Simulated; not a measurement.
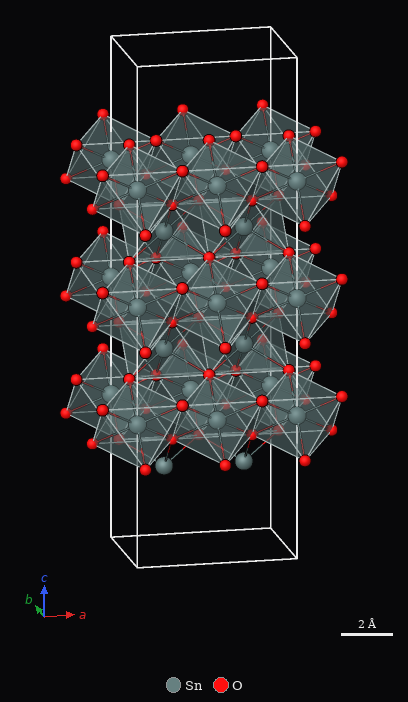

**Figure 1.** The input geometry (polyhedral view of the 2 × 1 repeat of the cell, with the vacuum cut short, seen slightly off an axis; polyhedra are completed across the faces of the cell). An atom can appear more than once, as a periodic image.

# Single-point calculation of SnO2 (part 1 of 2)

- system: SnO2 (slab, 18 atoms in the cell)
- method: DFT PBEsol, scalar-relativistic, plane waves, PAW, no spin polarisation

The structure derives from an entry of the Crystallography Open Database. It belongs to a series of runs on one base structure; here: (1 0 0) slab cut from the bulk.

Log
```
Engine: dft, aarch64-unknown-linux-gnu
Pseudopotentials: kind: paw
Pseudopotential: Sn, paw, valence charge 14, recommended cutoff 420 eV (normal), Sn.paw
Pseudopotential: O, paw, valence charge 6, recommended cutoff 420 eV (normal), O.paw
Functional definition: PBEsol
  exchange = pbesol_x
  correlation = pbesol_c
Crystal: 18 atoms, lattice volume = 434.779 Å³
Basis set: ecut = 420 eV, 8531 PW (Γ), exchange–correlation on 48×64×384 points (8 copies of the dense FFT grid, shifted against one another)
Bands: 96, of which v1, the nominal top of the filled ones, is band 78 counted from 1 (77 counted from 0)
Symmetry: 2 space group operations
Space group: Pm (ITA 6), of the structure as read, at distance tolerance 7.6e-5 Å
k-points: 20 of 48 (time reversal used)
Non-local potential: Sn, projectors of the file, l = 0: 2, l = 1: 2, l = 2: 2, l = 3: 2
Non-local potential: O, projectors of the file, l = 0: 2, l = 1: 2, l = 2: 1
PAW form: soft (Blöchl's): semilocal exchange-correlation on the pseudo side does not see the compensation charge
PAW frozen core: Sn, regenerated for the run's functional, and the local potential with it (the file was generated under x = pbe(κ = 0.804, μ = 0.2195149727645171), c = pbe(β = 0.06672455060314922))
PAW frozen core: O, regenerated for the run's functional, and the local potential with it (the file was generated under x = pbe(κ = 0.804, μ = 0.2195149727645171), c = pbe(β = 0.06672455060314922))
PAW one-centre angular grid: Sn, 590 points (default); XC on 64 Gauss nodes
PAW one-centre angular grid: O, 110 points (default); XC on 64 Gauss nodes
Initial density: superposition of atomic densities (neutral atoms: chi_scale 0, normalization atom), corrected by the library's trained network
Initial wavefunctions: pseudopotential atomic-orbital guess
Functional: x = pbesol(κ = 0.804, μ = 0.12345679012345678), c = pbesol(β = 0.046)
SCF iter   1: F=—  HF=-42422.306094 eV  |F-HF|=—  |Δ(HF+E_count)|=         —  Δρ=1.49e-2  dr2=1.22e0  ethr=1.77e-3  p=-0.408 e·Å  D=-1.70e-1 V/Å  ΔV_dip=4.82 eV  dr2_dipole=2.64e-1  V_vac-E_F(+/−)=9.24/4.42 eV  ⟨swp⟩=7.5  Hψ=8545  notcnv=0  defer=116
efield: sawtooth ramp at fractional position 0.9800 (placed from the atoms, in the widest stretch of the axis that holds none; the zero of the levels goes with the place), width 0.0400; the density the first Hamiltonian is built on has a dipole p = -0.408 e·Å; the dipole correction subtracts the counter field D = -1.70e-1 V/Å, which shifts the + side's vacuum level by +4.82 eV against the − side's; the planar-averaged density in the ramp window peaks in size at 1.1e-5 e/Å³
preconditioner: auto → LDOS  [metal: Δε(μ)=0.016 eV  Ē_g=18.032 eV  σ=0.050 eV  W_gap=0.17  n_scr=76 (ndim 8)  ℏωp=22.2 eV  f_vac=0.454  D(μ)=7.01/eV (n_scr^D=32)  β→1.0]
SCF iter   2: F=—  HF=-42428.515108 eV  |F-HF|=—  |Δ(HF+E_count)|=    6.21e0  Δρ=5.36e-2  dr2=1.60e2  ethr=7.79e-4  p=0.041 e·Å  D=1.72e-2 V/Å  ΔV_dip=-0.49 eV  dr2_dipole=1.51e2  V_vac-E_F(+/−)=7.80/8.29 eV  ⟨swp⟩=3.2  Hψ=3672  notcnv=0  defer=241  recentre
preconditioner: auto → Resta (q_TF=auto, 2.300 Å⁻¹)  ε∞=2.4  [insulator: Δε(μ)=0.292 eV  Ē_g=18.569 eV  σ=0.050 eV  W_gap=1.00  n_scr=76 (ndim 8)  ℏωp=22.2 eV  f_vac=0.453  D(μ)=0.00/eV (n_scr^D=0)  ε∞_Penn≈2.4  vacuum switching on, ρ_ref=2.5e-2 e/Å³  β→0.5]
SCF iter   3: F=—  HF=-42422.254309 eV  |F-HF|=—  |Δ(HF+E_count)|=    6.26e0  Δρ=1.10e-2  dr2=7.70e-1  ethr=7.79e-4  p=-0.437 e·Å  D=-1.82e-1 V/Å  ΔV_dip=5.16 eV  dr2_dipole=2.97e-1  V_vac-E_F(+/−)=9.30/4.13 eV  ⟨swp⟩=3.4  Hψ=3733  notcnv=0  defer=208
SCF iter   4: F=—  HF=-42422.220199 eV  |F-HF|=—  |Δ(HF+E_count)|=   3.41e-2  Δρ=1.05e-2  dr2=8.59e-1  ethr=4.93e-4  p=-0.427 e·Å  D=-1.78e-1 V/Å  ΔV_dip=5.05 eV  dr2_dipole=2.88e-1  V_vac-E_F(+/−)=9.30/4.25 eV  ⟨swp⟩=1.6  Hψ=2249  notcnv=0  defer=215
SCF iter   5: F=—  HF=-42422.167432 eV  |F-HF|=—  |Δ(HF+E_count)|=   5.28e-2  Δρ=4.72e-3  dr2=3.19e-1  ethr=4.93e-4  p=-0.442 e·Å  D=-1.84e-1 V/Å  ΔV_dip=5.22 eV  dr2_dipole=2.38e-1  V_vac-E_F(+/−)=9.38/4.16 eV  ⟨swp⟩=2.0  Hψ=1860  notcnv=0  defer=215
SCF iter   6: F=—  HF=-42422.108874 eV  |F-HF|=—  |Δ(HF+E_count)|=   5.86e-2  Δρ=4.50e-3  dr2=1.78e-1  ethr=2.04e-4  p=-0.361 e·Å  D=-1.50e-1 V/Å  ΔV_dip=4.27 eV  dr2_dipole=9.23e-2  V_vac-E_F(+/−)=9.39/5.12 eV  ⟨swp⟩=2.8  Hψ=2798  notcnv=0  defer=206
SCF iter   7: F=—  HF=-42422.104413 eV  |F-HF|=—  |Δ(HF+E_count)|=   4.46e-3  Δρ=2.34e-3  dr2=9.69e-2  ethr=1.14e-4  p=-0.368 e·Å  D=-1.53e-1 V/Å  ΔV_dip=4.35 eV  dr2_dipole=5.96e-2  V_vac-E_F(+/−)=9.39/5.04 eV  ⟨swp⟩=2.1  Hψ=2330  notcnv=0  defer=205
SCF iter   8: F=—  HF=-42422.095835 eV  |F-HF|=—  |Δ(HF+E_count)|=   8.58e-3  Δρ=2.10e-3  dr2=7.63e-2  ethr=6.21e-5  p=-0.353 e·Å  D=-1.47e-1 V/Å  ΔV_dip=4.17 eV  dr2_dipole=5.50e-2  V_vac-E_F(+/−)=9.39/5.23 eV  ⟨swp⟩=2.0  Hψ=2164  notcnv=0  defer=205
SCF iter   9: F=—  HF=-42422.130718 eV  |F-HF|=—  |Δ(HF+E_count)|=   3.49e-2  Δρ=5.85e-3  dr2=1.80e0  ethr=4.89e-5  p=-0.328 e·Å  D=-1.36e-1 V/Å  ΔV_dip=3.87 eV  dr2_dipole=1.70e0  V_vac-E_F(+/−)=9.37/5.50 eV  ⟨swp⟩=1.9  Hψ=2139  notcnv=0  defer=200  recentre
SCF iter  10: F=—  HF=-42422.112568 eV  |F-HF|=—  |Δ(HF+E_count)|=   1.82e-2  Δρ=5.43e-3  dr2=1.58e0  ethr=4.89e-5  p=-0.335 e·Å  D=-1.40e-1 V/Å  ΔV_dip=3.96 eV  dr2_dipole=1.49e0  V_vac-E_F(+/−)=9.37/5.41 eV  ⟨swp⟩=1.4  Hψ=1832  notcnv=0  defer=198
SCF iter  11: F=—  HF=-42422.099337 eV  |F-HF|=—  |Δ(HF+E_count)|=   1.32e-2  Δρ=1.09e-3  dr2=7.32e-2  ethr=4.89e-5  p=-0.365 e·Å  D=-1.52e-1 V/Å  ΔV_dip=4.31 eV  dr2_dipole=6.87e-2  V_vac-E_F(+/−)=9.41/5.10 eV  ⟨swp⟩=2.1  Hψ=1996  notcnv=0  defer=198
SCF iter  12: F=—  HF=-42422.099112 eV  |F-HF|=—  |Δ(HF+E_count)|=   2.25e-4  Δρ=1.41e-3  dr2=7.85e-2  ethr=4.69e-5  p=-0.364 e·Å  D=-1.52e-1 V/Å  ΔV_dip=4.30 eV  dr2_dipole=7.16e-2  V_vac-E_F(+/−)=9.41/5.10 eV  ⟨swp⟩=1.6  Hψ=2287  notcnv=0  defer=198
SCF iter  13: F=—  HF=-42422.097563 eV  |F-HF|=—  |Δ(HF+E_count)|=   1.55e-3  Δρ=1.05e-3  dr2=6.94e-2  ethr=4.69e-5  p=-0.361 e·Å  D=-1.50e-1 V/Å  ΔV_dip=4.27 eV  dr2_dipole=6.52e-2  V_vac-E_F(+/−)=9.41/5.14 eV  ⟨swp⟩=1.5  Hψ=1791  notcnv=0  defer=198
SCF iter  14: F=—  HF=-42422.095037 eV  |F-HF|=—  |Δ(HF+E_count)|=   2.53e-3  Δρ=1.05e-3  dr2=5.75e-2  ethr=4.45e-5  p=-0.356 e·Å  D=-1.48e-1 V/Å  ΔV_dip=4.21 eV  dr2_dipole=5.38e-2  V_vac-E_F(+/−)=9.41/5.20 eV  ⟨swp⟩=1.5  Hψ=1776  notcnv=0  defer=198
SCF iter  15: F=—  HF=-42422.095706 eV  |F-HF|=—  |Δ(HF+E_count)|=   6.69e-4  Δρ=2.18e-3  dr2=2.59e-1  ethr=3.69e-5  p=-0.346 e·Å  D=-1.44e-1 V/Å  ΔV_dip=4.08 eV  dr2_dipole=2.43e-1  V_vac-E_F(+/−)=9.39/5.31 eV  ⟨swp⟩=1.8  Hψ=1981  notcnv=0  defer=198  recentre
SCF iter  16: F=—  HF=-42422.093543 eV  |F-HF|=—  |Δ(HF+E_count)|=   2.16e-3  Δρ=3.67e-4  dr2=7.32e-3  ethr=3.69e-5  p=-0.350 e·Å  D=-1.46e-1 V/Å  ΔV_dip=4.13 eV  dr2_dipole=6.82e-3  V_vac-E_F(+/−)=9.40/5.27 eV  ⟨swp⟩=1.6  Hψ=1799  notcnv=0  defer=198
SCF iter  17: F=—  HF=-42422.093388 eV  |F-HF|=—  |Δ(HF+E_count)|=   1.54e-4  Δρ=2.02e-4  dr2=1.71e-3  ethr=4.69e-6  p=-0.350 e·Å  D=-1.46e-1 V/Å  ΔV_dip=4.14 eV  dr2_dipole=1.58e-3  V_vac-E_F(+/−)=9.41/5.27 eV  ⟨swp⟩=1.9  Hψ=2219  notcnv=0  defer=198
SCF iter  18: F=—  HF=-42422.093371 eV  |F-HF|=—  |Δ(HF+E_count)|=   1.71e-5  Δρ=1.16e-4  dr2=8.32e-4  ethr=1.10e-6  p=-0.350 e·Å  D=-1.46e-1 V/Å  ΔV_dip=4.14 eV  dr2_dipole=7.70e-4  V_vac-E_F(+/−)=9.41/5.27 eV  ⟨swp⟩=1.8  Hψ=2210  notcnv=0  defer=198
SCF iter  19: F=—  HF=-42422.093373 eV  |F-HF|=—  |Δ(HF+E_count)|=   1.73e-6  Δρ=1.14e-4  dr2=7.12e-4  ethr=5.34e-7  p=-0.351 e·Å  D=-1.46e-1 V/Å  ΔV_dip=4.15 eV  dr2_dipole=6.51e-4  V_vac-E_F(+/−)=9.41/5.26 eV  ⟨swp⟩=1.4  Hψ=1840  notcnv=0  defer=198
SCF iter  20: F=—  HF=-42422.093368 eV  |F-HF|=—  |Δ(HF+E_count)|=   4.75e-6  Δρ=7.30e-5  dr2=2.85e-4  ethr=4.56e-7  p=-0.351 e·Å  D=-1.46e-1 V/Å  ΔV_dip=4.14 eV  dr2_dipole=2.65e-4  V_vac-E_F(+/−)=9.41/5.26 eV  ⟨swp⟩=1.2  Hψ=1775  notcnv=0  defer=198
SCF iter  21: F=—  HF=-42422.093366 eV  |F-HF|=—  |Δ(HF+E_count)|=   2.24e-6  Δρ=2.36e-5  dr2=2.92e-5  ethr=1.83e-7  p=-0.351 e·Å  D=-1.46e-1 V/Å  ΔV_dip=4.14 eV  dr2_dipole=2.71e-5  V_vac-E_F(+/−)=9.41/5.26 eV  ⟨swp⟩=1.4  Hψ=1761  notcnv=0  defer=198
SCF iter  22: F=—  HF=-42422.093585 eV  |F-HF|=—  |Δ(HF+E_count)|=   2.18e-4  Δρ=1.30e-5  dr2=2.11e-6  ethr=1.87e-8  p=-0.351 e·Å  D=-1.46e-1 V/Å  ΔV_dip=4.14 eV  dr2_dipole=1.29e-6  V_vac-E_F(+/−)=9.41/5.26 eV  ⟨swp⟩=1.4  Hψ=2122  notcnv=0  defer=199
SCF iter  23: F=—  HF=-42422.093585 eV  |F-HF|=—  |Δ(HF+E_count)|=   2.23e-8  Δρ=9.42e-6  dr2=5.27e-7  ethr=1.35e-9  p=-0.351 e·Å  D=-1.46e-1 V/Å  ΔV_dip=4.14 eV  dr2_dipole=2.66e-9  V_vac-E_F(+/−)=9.41/5.26 eV  ⟨swp⟩=1.4  Hψ=2069  notcnv=0  defer=199
SCF iter  24: F=-42422.093585 eV  HF=-42422.093585 eV  |F-HF|=5.92e-9  |Δ(HF+E_count)|=   1.77e-8  Δρ=1.52e-6  dr2=8.29e-9  ethr=6.41e-11  p=-0.351 e·Å  D=-1.46e-1 V/Å  ΔV_dip=4.14 eV  dr2_dipole=9.17e-12  V_vac-E_F(+/−)=9.41/5.26 eV  ⟨swp⟩=23.8  Hψ=18382  notcnv=0
SCF 1 converged in 24 iterations: F = -42422.093585 eV  dr2 = 8.29e-9
  greatest PAW one-centre occupation: 0.996 electrons in one spin orbital (limit 2), on the Sn atom at site 12 (counted from 0), in its partial waves of l = 2
```

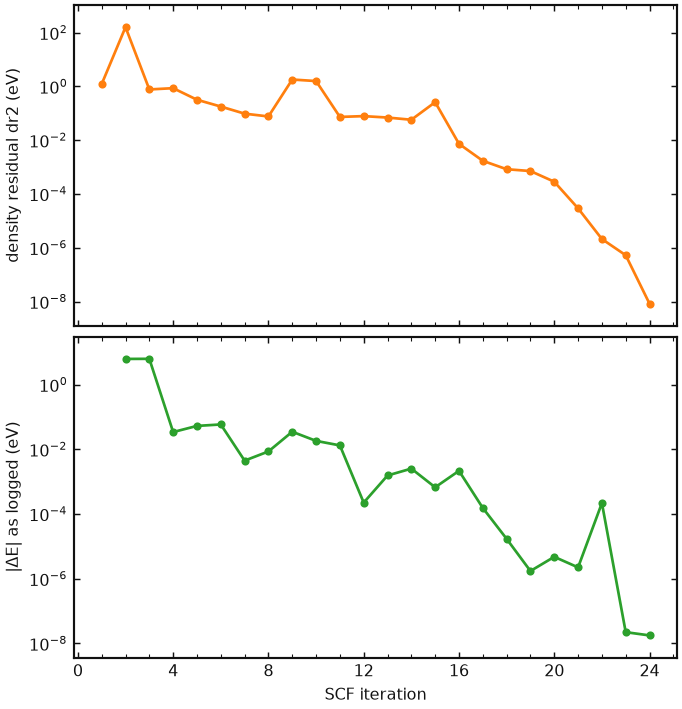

**Figure 2.** Convergence of the self-consistent field: density residual dr2 and size of the energy change against the SCF iteration. The residual falls unevenly and jumps up by a factor of two or more 3 times on the way down.

```
WARN: The output density's exchange-correlation potential varies sharply where the density is thin. Do not read a vacuum level from v_tot or v_xc, or from such a field of the output density. On a cell that repeats whose density bears no net charge and no dipole along the vacuum's axis use v_es (v_loc + v_h of the components); under efield.dipole_correction with no amplitude use v_es + v_field, which holds any external_charges[].barrier, or the levels of the report's work_function block, which leave it out; under a non-zero efield.amplitude the vacuum is tilted and has no level; on a cell that repeats and bears such a dipole with no correction it is tilted too, and efield.dipole_correction with no amplitude gives each side of its ramp a level where efield: is served; in a cell that repeats whose density bears a net charge (total_charge, or a fill off its count) it is curved and has none; of a slab under crystal.periodic whose density bears no net charge use v_es, which has a level on each side, short of where the two are joined; of another it falls or rises all the way out and has none; of a slab beside external_charges read slab_vacuum_level instead, which it has where they leave it neutral. The grid or the basis barely resolves most such structure, and the values can differ between equally converged runs; as a rule a tighter scf.convergence.dr2_threshold does not remove it. Where the density itself ripples (under the LDA too) a higher basis.ecutwfc lessens it. The files hold the spikes' plane waves up to the density's cutoff. Files: v_tot_of_output_density and the like, and their columns of v_z.tsv (output.write_potential); v_xc_of_output_density and the like, and their columns of v_comp_z.tsv (output.write_potential_components). Measured: with its Gaussian average of σ = 0.25 Å subtracted twice, the exchange-correlation potential is over 0.1 eV at 434 of the grid points where the equally averaged density (valence and model cores) is under 1e-3 e/Å³, and 0.279 eV at the most among them, at an averaged density of 6.7e-8 e/Å³. The input density's (outcome.potential() and, of a run that writes arrays, v_tot and v_xc) is over 0.1 eV, so measured, at 133 points of its own thin density, 0.224 eV at the most. See output.write_potential in the manual, Limitations
SCF converged after 24 iterations
Free energy (F): -42422.093585 eV
Harris-Foulkes:  -42422.093585 eV  (|F-HF|=5.92e-9)
Internal energy: -42422.080297 eV  (E = F + TS)
E sigma→0 (E₀):  -42422.086941 eV
Entropy (-TS):   -0.013288 eV (-0.738 meV/atom)
Fermi energy:    1.070118 eV
Dipole field:    D = -0.145918 V/Å  (p = -0.350604 e·Å, saw-weighted, corrected)
Work function:   Φ+ = 9.4057 eV   Φ− = 5.2640 eV
Levels:          The Fermi level and band energies are counted from a zero that moves with the ramp; work functions are not
--- Per-component energies (eV) ---
  E_band       = -1676.992031
  E_kinetic    = 3223.867551
  E_local      = -175800.629123  (includes V_loc(G=0)·N_el)
  E_nonlocal   = 415.161632
  E_hartree    = 87406.086801
  E_xc         = -3128.842752
  E_vxc        = -1680.711562  (∫ρ·V_xc dr)
  E_paw        = -26274.693635  (= ΣΔE_a)
  E_vpaw       = -2642.844234  (= ΣTr[D̂ρ^β])
  E_aug_tail   = 0.029383  (compensation charges beyond the density's cutoff)
  E_efield     = 0.025580  (sawtooth field / dipole correction)
  E_vefield    = -4.047275  (∫n·V_field dr)
  E_ewald      = 71734.781775
  E_core_change = 2.132493  (= ΣΔE_core)
  E_smearing   = -0.013288  (= −TS)
  E_closure    = -0.000000  (closes the sum)
  Σ components = -42422.093585   (vs F -42422.093585, Δ=0.00e0)
```

The PBEsol single point behind this (18 atoms in its input) needed 90 s of wall time on 2 threads of Arm Neoverse V2, with a peak memory of 1.1 GiB. The command was `dft run input.yaml --threads 2 --pin off --max-ram 5120MiB --backend cpu --events-out ev --progress --plain --runs-dir out`. The host was shared with other jobs. The program was a development build.
